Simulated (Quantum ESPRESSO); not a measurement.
# Neighbours in Mg, shell by shell

Mg in the hexagonal space group P6₃/mmc, a = 3.214 Å and c = 5.110 Å. The picture shows the structure after relaxing cell and atoms with PBE in Quantum ESPRESSO.

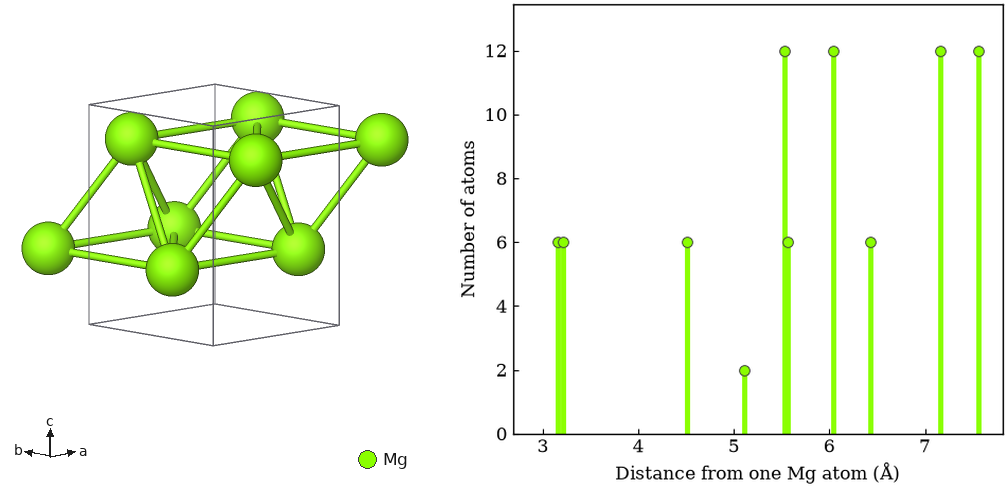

Counting outward from one Mg, the atoms come in shells: 6 Mg at 3.16 Å, 6 Mg at 3.21 Å, 6 Mg at 4.51 Å and 2 Mg at 5.11 Å. A pair distribution function has its peaks at these distances, each broadened by the atoms' motion.

| distance (Å) | element | atoms |
| --- | --- | --- |
| 3.158 | Mg | 6 |
| 3.214 | Mg | 6 |
| 4.505 | Mg | 6 |
| 5.110 | Mg | 2 |
| 5.534 | Mg | 12 |
| 5.566 | Mg | 6 |
| 6.036 | Mg | 12 |
| 6.427 | Mg | 6 |
| 7.161 | Mg | 12 |
| 7.556 | Mg | 12 |

Run time: 49 s on 4 MPI ranks of Arm Neoverse V2, shared host (Quantum ESPRESSO's pw.x, cell relaxation, PBE, Mg, 2 atoms, k-mesh 12×12×8, cutoff 612.3 eV).

[This study's Quantum ESPRESSO runs used version 7.5.]
